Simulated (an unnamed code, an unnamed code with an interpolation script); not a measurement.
## From a coarse GW mesh to bands everywhere: SnO2 (Cassiterite)

Wanted: quasiparticle gap and band widths of SnO2 (Cassiterite) over the whole zone.

Main program and level: unnamed code; LDA, Wannier functions and G0W0, plane waves, PAW.

**Experimental background.**

- Gap 3.6 eV: experimental gap quoted from earlier work; bulk crystal (quoted in “Study on the Photocatalytic Properties of Flower-Shaped SnO2”, 2022, pmc:9565917).

## (1) Starting point

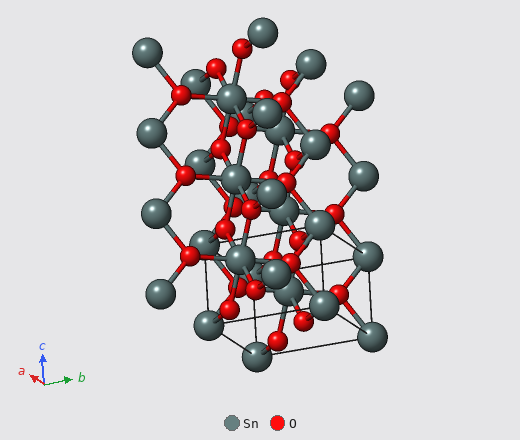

The cell as given, from a free direction (tin teal, oxygen red). 2×1×3 cells are drawn. Some periodic images of atoms are drawn too.

Coordinates:

```cif
data_structure
_symmetry_space_group_name_H-M 'P 1'
_symmetry_Int_Tables_number 1
_cell_length_a 4.7380
_cell_length_b 4.7380
_cell_length_c 3.1865
_cell_angle_alpha 90.000
_cell_angle_beta 90.000
_cell_angle_gamma 90.000
_cell_volume 71.53
loop_
_atom_site_label
_atom_site_type_symbol
_atom_site_fract_x
_atom_site_fract_y
_atom_site_fract_z
_atom_site_occupancy
Sn1 Sn 0.00000 0.00000 0.00000 1
Sn2 Sn 0.50000 0.50000 0.50000 1
O3 O 0.30710 0.30710 0.00000 1
O4 O 0.19290 0.80710 0.50000 1
O5 O 0.69290 0.69290 0.00000 1
O6 O 0.80710 0.19290 0.50000 1
```

The cell and positions come from the Crystallography Open Database and are kept as given unless a step says otherwise.

## (2) LDA bands

The cheap functional maps the bands first; the places of the edges decide which points the dearer methods must see.

This step: DFT, LDA, plane waves, PAW; PAW set soft_1.

input.yaml reads:

```yaml
crystal:
  lattice:
    - [4.738, 0.0, 0.0]
    - [0.0, 4.738, 0.0]
    - [0.0, 0.0, 3.1865]
  atoms:
    - { symbol: Sn, position: [0.0, 0.0, 0.0] }
    - { symbol: Sn, position: [0.5, 0.5, 0.5] }
    - { symbol: O, position: [0.3071, 0.3071, 0.0] }
    - { symbol: O, position: [0.1929, 0.8071, 0.5] }
    - { symbol: O, position: [0.6929, 0.6929, 0.0] }
    - { symbol: O, position: [0.8071, 0.1929, 0.5] }
kpoints:
  mp_grid: { grid: [4, 4, 6] }
  band_path:
    path:
      - [[0.0, 0.0, 0.0], [0.0, 0.5, 0.0], [0.5, 0.5, 0.0], [0.0, 0.0, 0.0], [0.0, 0.0, 0.5], [0.0, 0.5, 0.5], [0.5, 0.5, 0.5], [0.0, 0.0, 0.5]]
      - [[0.0, 0.5, 0.0], [0.0, 0.5, 0.5]]
      - [[0.5, 0.5, 0.0], [0.5, 0.5, 0.5]]
    npoints: 10
hamiltonian:
  xc: lda
  pseudopotentials: { kind: paw, paw: { folder: soft_1 }, xc_functional: pbe }
scf:
  occupations: { method: fermi_dirac, width: 0.02 }
  n_extra_bands: 38
output:
  eigenvalues: true
  fatbands: true
  write_density: true
  write_potential: true
  elf: true
  volumetric_format: npy
```

Launch:

```
> dft run input.yaml --threads 3 --pin off --max-ram 92160MiB --backend cuda --events-out ev --progress --plain --runs-dir out --devices 1 --max-vram 13GiB
```

Numbers of over 12 decimals in the logs are rounded to 6 here.

What it wrote:

```text
scf.n_extra_bands = 38 over 26 filled bands (N_el = 52.0): the run solves 64 bands
GPUs: using 1 of 1 available (devices: 1).
Engine: dft, x86_64-unknown-linux-gnu
Pseudopotentials: kind: paw
Pseudopotential: Sn, paw, valence charge 14, recommended cutoff 420 eV (normal), soft_1/Sn.paw
Pseudopotential: O, paw, valence charge 6, recommended cutoff 420 eV (normal), soft_1/O.paw
Functional definition: SPW92
  exchange = slater_x
  correlation = pw_c
device memory: the entry about to start is reckoned to put 1.8 GiB on a device that reports 45.3 GiB free (of which the cap on the GPU budget leaves the run 13.0 GiB)
GPU FFT provider: cuFFT
GPU libraries: cuBLAS 13.8.2, cuFFT 12.4.0, cuSOLVER 12.3.4
Crystal: 6 atoms, lattice volume = 71.533 Å³
Basis set: ecut = 420 eV, 1411 PW (Γ)
Bands: 64, of which v1, the nominal top of the filled ones, is band 26 counted from 1 (25 counted from 0)
Symmetry: 16 space group operations
Space group: P42/mnm (ITA 136), of the structure as read, at distance tolerance 4.2e-5 Å
k-points: 24 of 96
Non-local potential: Sn, projectors of the file, l = 0: 2, l = 1: 2, l = 2: 2, l = 3: 1
Non-local potential: O, projectors of the file, l = 0: 2, l = 1: 2, l = 2: 1
PAW form: soft (Blöchl's): semilocal exchange-correlation on the pseudo side does not see the compensation charge
PAW frozen core: Sn, regenerated for the run's functional, and the local potential with it (the file was generated under x = pbe(κ = 0.804, μ = 0.219515), c = pbe(β = 0.066725))
PAW frozen core: O, regenerated for the run's functional, and the local potential with it (the file was generated under x = pbe(κ = 0.804, μ = 0.219515), c = pbe(β = 0.066725))
PAW one-centre angular grid: Sn, 590 points (default); XC on 64 Gauss nodes
PAW one-centre angular grid: O, 110 points (default); XC on 64 Gauss nodes
Initial density: superposition of atomic densities (chi_scale 0.1, normalization cell, long waves kept (reshape's long-wave potential 0.00 eV rms))
Initial wavefunctions: pseudopotential atomic-orbital guess
GPU buffer pool allocated for 24576 grid points (all kernels)
GPU transforms: local potential and band sums: pruned to the plane-wave sphere, on 32×32×24
Functional: x = slater, c = lda
SCF iter   1: F=—  HF=-13981.255875 eV  |F-HF|=—  |Δ(HF+E_count)|=         —  Δρ=6.92e-2  dr2=2.59e0  ethr=3.10e-3  ⟨swp⟩=5.3  Hψ=6713  notcnv=0  defer=545
preconditioner: auto → Resta (q_TF=auto, 2.587 Å⁻¹)  ε∞=1.9  [insulator: Δε(μ)=1.575 eV  Ē_g=32.918 eV  σ=0.020 eV  W_gap=1.00  n_scr=18 (ndim 8)  ℏωp=31.7 eV  f_vac=0.000  D(μ)=0.00/eV (n_scr^D=0)  ε∞_Penn≈1.9]
SCF iter   2: F=—  HF=-13980.716176 eV  |F-HF|=—  |Δ(HF+E_count)|=   5.40e-1  Δρ=3.48e-2  dr2=7.17e-1  ethr=3.10e-3  ⟨swp⟩=2.0  Hψ=1920  notcnv=0  defer=763
SCF iter   3: F=—  HF=-13980.536838 eV  |F-HF|=—  |Δ(HF+E_count)|=   1.79e-1  Δρ=3.49e-3  dr2=5.93e-3  ethr=1.38e-3  ⟨swp⟩=2.3  Hψ=1194  notcnv=0  defer=768
SCF iter   4: F=—  HF=-13980.535790 eV  |F-HF|=—  |Δ(HF+E_count)|=   1.05e-3  Δρ=8.45e-4  dr2=2.72e-4  ethr=1.14e-5  ⟨swp⟩=2.0  Hψ=2495  notcnv=0  defer=768
SCF iter   5: F=—  HF=-13980.535974 eV  |F-HF|=—  |Δ(HF+E_count)|=   1.83e-4  Δρ=8.46e-5  dr2=4.29e-6  ethr=5.24e-7  ⟨swp⟩=2.0  Hψ=1252  notcnv=0  defer=768
SCF iter   6: F=—  HF=-13980.536036 eV  |F-HF|=—  |Δ(HF+E_count)|=   6.24e-5  Δρ=1.51e-5  dr2=1.32e-7  ethr=8.25e-9  ⟨swp⟩=2.0  Hψ=1027  notcnv=0  defer=768
SCF iter   7: F=-13980.536036 eV  HF=-13980.536036 eV  |F-HF|=3.62e-9  |Δ(HF+E_count)|=   1.82e-8  Δρ=3.50e-6  dr2=5.58e-9  ethr=1.92e-10  ⟨swp⟩=13.6  Hψ=10431  notcnv=0
SCF 1 converged in 7 iterations: F = -13980.536036 eV  dr2 = 5.58e-9
[...]
device memory: the entry about to start is reckoned to put 1.8 GiB on a device that reports 50.1 GiB free (of which the cap on the GPU budget leaves the run 13.0 GiB)
NSCF: frozen V_eff on 93 k-points
SCF converged after 7 iterations
Free energy (F): -13980.536036 eV
Harris-Foulkes:  -13980.536036 eV  (|F-HF|=3.62e-9)
Internal energy: -13980.536036 eV  (E = F + TS)
E sigma→0 (E₀):  -13980.536036 eV
Fermi energy:    9.765415 eV
--- Per-component energies (eV) ---
  E_band       = -129.291030
  E_kinetic    = 1016.745473
  E_local      = -3173.227763  (includes V_loc(G=0)·N_el)
  E_nonlocal   = 518.387766
  E_hartree    = 1436.799006
  E_xc         = -529.892420
  E_vxc        = -523.022095  (∫ρ·V_xc dr)
  E_paw        = -9067.737787  (= ΣΔE_a)
  E_vpaw       = -841.772541  (= ΣTr[D̂ρ^β])
  E_aug_tail   = 0.004001  (compensation charges beyond the density's cutoff)
  E_ewald      = -4182.851779
  E_core_change = 1.237468  (= ΣΔE_core)
  E_smearing   = -0.000000  (= −TS)
  E_closure    = -0.000000  (closes the sum)
  Σ components = -13980.536036   (vs F -13980.536036, Δ=0.00e0)
--- Band table (eV; the first three rows and the last of 24) ---
  k-point 0: bands = [... 22 lower, 7.9417, 8.3984, 8.3984, 9.1956, 10.3352, 15.1100, 15.3133, 15.3133, ... 34 higher]
  k-point 1: bands = [... 22 lower, 7.0014, 8.4214, 8.4214, 8.9595, 11.8325, 15.6187, 16.4021, 16.4021, ... 34 higher]
  k-point 2: bands = [... 22 lower, 6.7278, 8.1875, 8.1875, 8.3251, 13.8573, 15.9277, 17.7698, 18.3727, ... 34 higher]
  k-point 23: bands = [... 22 lower, 8.2012, 8.2012, 8.3525, 8.3525, 13.9138, 13.9138, 17.8003, 17.8003, ... 34 higher]
```

It took 15 s on 1 × NVIDIA H100 80GB HBM3 (shared by 6 runs) with 3 threads of AMD EPYC 7R13 (Zen 3), shared host; peak memory 0.92 GiB; 14 s of CPU time.

The column dr2 measures how far the density is from self-consistency, as an energy; F and HF (Harris–Foulkes) agree once it is small.

This step gave:

```yaml
filled_bands: 26
gap: 1.140 eV
valence_top_at: Γ
conduction_bottom_at: Γ
least_direct_gap: 1.140 eV
```

The gap is direct, at Γ.

The electronic bands at the labelled points (eV, zero at the top of the highest nominally filled band):

| point | band 23 | band 24 | band 25 | band 26 | band 27 | band 28 | band 29 | band 30 |
| --- | --- | --- | --- | --- | --- | --- | --- | --- |
| Γ | -1.25 | -0.80 | -0.80 | 0.00 | 1.14 | 5.91 | 6.12 | 6.12 |
| X | -1.21 | -1.21 | -0.65 | -0.65 | 4.29 | 4.29 | 6.84 | 6.84 |
| M | -1.33 | -1.33 | -0.91 | -0.91 | 4.66 | 4.66 | 7.31 | 7.31 |
| Γ | -1.25 | -0.80 | -0.80 | 0.00 | 1.14 | 5.91 | 6.12 | 6.12 |
| Z | -1.70 | -1.70 | -1.28 | -1.28 | 6.02 | 6.02 | 9.52 | 9.52 |
| R | -1.12 | -1.12 | -0.72 | -0.72 | 6.29 | 6.29 | 7.85 | 7.85 |
| A | -0.99 | -0.99 | -0.84 | -0.84 | 4.72 | 4.72 | 8.60 | 8.60 |
| Z | -1.70 | -1.70 | -1.28 | -1.28 | 6.02 | 6.02 | 9.52 | 9.52 |
| jump to X | -1.21 | -1.21 | -0.65 | -0.65 | 4.29 | 4.29 | 6.84 | 6.84 |
| R | -1.12 | -1.12 | -0.72 | -0.72 | 6.29 | 6.29 | 7.85 | 7.85 |
| jump to M | -1.33 | -1.33 | -0.91 | -0.91 | 4.66 | 4.66 | 7.31 | 7.31 |
| A | -0.99 | -0.99 | -0.84 | -0.84 | 4.72 | 4.72 | 8.60 | 8.60 |

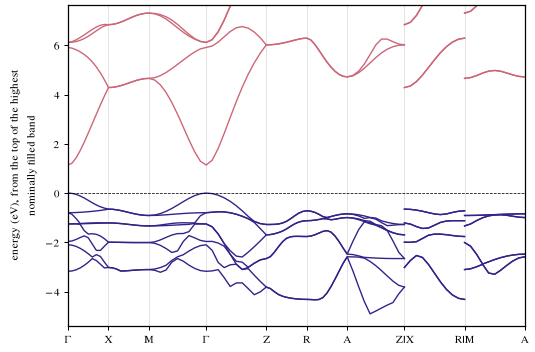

Electronic bands along the path; lines of filled and empty bands in two colours.

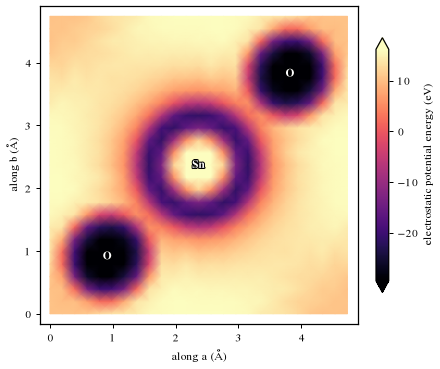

Electrostatic potential energy in the ab plane at fractional z = 0.000, with atoms of Sn and O within 0.2 Å of it. With pseudopotentials it is smooth inside the atoms' cores, unlike the true potential. The map starts off the cell's origin, so that atoms lie inside it.

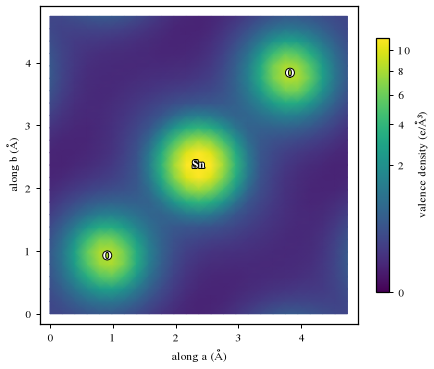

Valence density in the ab plane at fractional z = 0.000, with atoms of Sn and O within 0.2 Å of it. It is the smooth field of the valence electrons, not physical close to the nuclei. The map starts off the cell's origin, so that atoms lie inside it. The colour scale is stretched toward low values.

## (3) Wannier functions (O:2p Sn:5s Sn:5p) on 8×8×12

Localised functions give a small Hamiltonian that interpolates between mesh points at no cost.

This step: maximally localised Wannier functions, LDA, plane waves, PAW; PAW set soft_1.

input.yaml, the sections that differ from step 2:

```yaml
kpoints:
  mp_grid: { grid: [4, 4, 6] }
scf:
  occupations: { method: fixed }
  n_extra_bands: 38
output:
  wannier:
    kmesh: [8, 8, 12]
    projections:
      - { species: O, l: p, shell: 2 }
      - { species: Sn, l: s, shell: 5 }
      - { species: Sn, l: p, shell: 5 }
    minimise: true
    write_hr: true
    seedname: w
    conv_tol: 1.0e-06
    max_iter: 20000
    stability_check: false
    disentanglement:
      window: [0.77, 24.67]
      frozen_window: [0.77, 14.34]
      conv_tol: 1.0e-08
# crystal, hamiltonian: as in step 2
```

What it wrote:

```text
[...]
GPUs: using 1 of 1 available (devices: 1).
[...]
GPU FFT provider: cuFFT
GPU libraries: cuBLAS 13.8.2, cuFFT 12.4.0, cuSOLVER 12.3.4
Crystal: 6 atoms, lattice volume = 71.533 Å³
Basis set: ecut = 420 eV, 1411 PW (Γ)
Bands: 64, of which v1, the nominal top of the filled ones, is band 26 counted from 1 (25 counted from 0)
Symmetry: 16 space group operations
[...]
k-points: 24 of 96
[...]
GPU buffer pool allocated for 24576 grid points (all kernels)
[...]
SCF iter   1: F=—  HF=-13981.255782 eV  |F-HF|=—  |Δ(HF+E_count)|=         —  Δρ=6.92e-2  dr2=2.59e0  ethr=3.10e-3  ⟨swp⟩=4.0  Hψ=5406  notcnv=0  defer=861
[...]
SCF iter   7: F=-13980.536036 eV  HF=-13980.536036 eV  |F-HF|=7.08e-9  |Δ(HF+E_count)|=   6.61e-7  Δρ=7.38e-6  dr2=2.52e-8  ethr=1.92e-10  ⟨swp⟩=13.9  Hψ=12411  notcnv=0
SCF 1 converged in 7 iterations: F = -13980.536036 eV  dr2 = 2.52e-8
[...]
NSCF: frozen V_eff on 24 k-points, pencils in batches of 32, up to order 256
the band table was solved once the SCF had ended and its energy, with any forces and stress, was formed, with the checks that follow a solve (5855 applications of the Hamiltonian). They found nothing against the state; the energy, forces and stress were not computed again (output.eigenvalues in the input reference)
[...]
NSCF: frozen V_eff on 109 k-points
the Wannier pass solved 109 of the 768 points of its mesh, and has the states at the others by symmetry: states obtained by the crystal's operations at points that were solved too leave a residual of 3.53e-13 eV (read by the count's bands and the next), within 6.67e-6 eV
SCF converged after 7 iterations
Free energy (F): -13980.536036 eV
[...]
Internal energy: -13980.536036 eV  (E = F + TS)
E sigma→0 (E₀):  -13980.536036 eV
Fermi energy:    9.195576 eV
[...]
--- Band table (eV; the first three rows and the last of 24) ---
  k-point 0: bands = [... 22 lower, 7.9417, 8.3984, 8.3984, 9.1956, 10.3352, 15.1100, 15.3133, 15.3133, ... 34 higher]
  k-point 1: bands = [... 22 lower, 7.0014, 8.4214, 8.4214, 8.9594, 11.8325, 15.6187, 16.4020, 16.4020, ... 34 higher]
  k-point 2: bands = [... 22 lower, 6.7277, 8.1875, 8.1875, 8.3251, 13.8573, 15.9277, 17.7698, 18.3727, ... 34 higher]
  k-point 23: bands = [... 22 lower, 8.2011, 8.2011, 8.3525, 8.3525, 13.9138, 13.9138, 17.8003, 17.8003, ... 34 higher]
Wannier search: line search 1 of at most 20000: gauge-dependent spread (as the search counts it) 6.1627210 Å², largest recent change 4.9e-1 Å² against conv_tol 1.0e-6 Å², 0 stops escaped
```

Wall time 33 s (1 × NVIDIA H100 80GB HBM3 (shared by 6 runs) with 3 threads); peak memory 1.3 GiB; 35 s of CPU time.

This step gave:

```yaml
gauge_invariant_spread: 22.59 Å²
diagonal_spread: 8.47e-4 Å²
off_diagonal_spread: 5.758 Å²
total_spread: 28.35 Å²
least_projectability: 0.3205
localisation_steps: 53
disentanglement_steps: 262
r_m_s_interpolation_error: 4.84e-4 eV
r_m_s_error_near_the_gap: 6.97e-4 eV
```

Near the gap the model misses directly solved bands by 0.7 meV r.m.s. and by 8 meV at most in the window tested. This tests the starting bands, not the corrections carried with them.

Wannier functions, by row:

| function | x (Å) | y (Å) | z (Å) | spread (Å²) | nearest atom | distance (Å) |
| --- | --- | --- | --- | --- | --- | --- |
| 1 | 1.459 | 1.459 | 0 | 0.7 | O3 | 0.006 |
| 2 | 1.446 | 1.462 | 0 | 0.761 | O3 | 0.012 |
| 3 | 1.462 | 1.446 | 0 | 0.761 | O3 | 0.012 |
| 4 | 0.91 | 3.828 | 1.593 | 0.7 | O4 | 0.006 |
| 5 | 0.923 | 3.831 | 1.593 | 0.761 | O4 | 0.012 |
| 6 | 0.907 | 3.815 | 1.593 | 0.761 | O4 | 0.012 |
| 7 | 3.279 | 3.279 | 0 | 0.7 | O5 | 0.006 |
| 8 | 3.292 | 3.276 | 0 | 0.761 | O5 | 0.012 |
| 9 | 3.276 | 3.292 | 0 | 0.761 | O5 | 0.012 |
| 10 | 3.828 | 0.91 | 1.593 | 0.7 | O6 | 0.006 |
| 11 | 3.815 | 0.907 | 1.593 | 0.761 | O6 | 0.012 |
| 12 | 3.831 | 0.923 | 1.593 | 0.761 | O6 | 0.012 |
| 13 | 0 | 0 | 0 | 1.737 | Sn1 | 0 |
| 14 | 2.369 | 2.369 | 1.593 | 1.737 | Sn2 | 0 |
| 15 | 0 | 0 | 0 | 2.847 | Sn1 | 0 |
| 16 | 0 | 0 | 0 | 2.574 | Sn1 | 0 |
| 17 | 0 | 0 | 0 | 2.574 | Sn1 | 0 |
| 18 | 2.369 | 2.369 | 1.593 | 2.847 | Sn2 | 0 |
| 19 | 2.369 | 2.369 | 1.593 | 2.574 | Sn2 | 0 |
| 20 | 2.369 | 2.369 | 1.593 | 2.574 | Sn2 | 0 |

Frozen up to 5.14 eV; above it the model need not follow the bands. The electronic bands at the labelled points (eV, zero at the valence-band top):

| point | band 23 | band 24 | band 25 | band 26 | band 27 | band 28 | band 29 | band 30 |
| --- | --- | --- | --- | --- | --- | --- | --- | --- |
| Γ | -1.25 | -0.80 | -0.80 | 0.00 | 1.14 | 6.12 | 6.12 | 6.43 |
| X | -1.21 | -1.21 | -0.65 | -0.65 | 4.29 | 4.29 | 6.95 | 6.95 |
| M | -1.33 | -1.33 | -0.91 | -0.91 | 4.66 | 4.66 | 7.33 | 7.33 |
| Γ | -1.25 | -0.80 | -0.80 | 0.00 | 1.14 | 6.12 | 6.12 | 6.43 |
| Z | -1.70 | -1.70 | -1.28 | -1.28 | 6.17 | 6.17 | 10.32 | 10.32 |
| R | -1.12 | -1.12 | -0.72 | -0.72 | 6.49 | 6.49 | 7.85 | 7.85 |
| A | -0.99 | -0.99 | -0.84 | -0.84 | 4.72 | 4.72 | 8.60 | 8.60 |
| Z | -1.70 | -1.70 | -1.28 | -1.28 | 6.17 | 6.17 | 10.32 | 10.32 |
| jump to X | -1.21 | -1.21 | -0.65 | -0.65 | 4.29 | 4.29 | 6.95 | 6.95 |
| R | -1.12 | -1.12 | -0.72 | -0.72 | 6.49 | 6.49 | 7.85 | 7.85 |
| jump to M | -1.33 | -1.33 | -0.91 | -0.91 | 4.66 | 4.66 | 7.33 | 7.33 |
| A | -0.99 | -0.99 | -0.84 | -0.84 | 4.72 | 4.72 | 8.60 | 8.60 |

The same for Kohn-Sham, solved directly:

(Unchanged from step 2.)

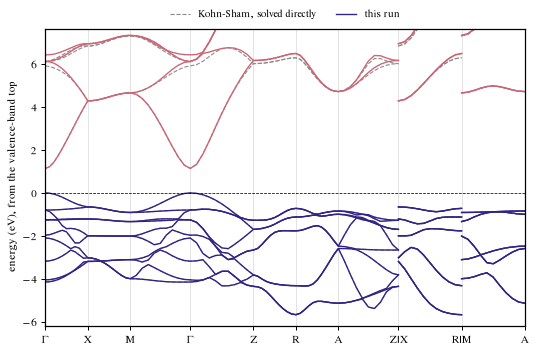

Electronic bands along the path; lines of filled and empty bands in two colours; dashed: Kohn-Sham, solved directly.

(Continued in part 2 of 2.)

[Paths, hosts, dates, memory and timing lines, banners, echoed tables and standing remarks are left out of the program output.]

[Logs are printed without paths, hosts, clocks, repeated set-up lines and the standing remarks that a program may print on its own settings, such as how far it seeks lower states.]

[Runs of the session that timed out or met a known fault of the program may be left out.]

[Hosts, paths, dates, database ids (printed as entryN), source tags and the programs' standing remarks are cut or masked in the printed files.]
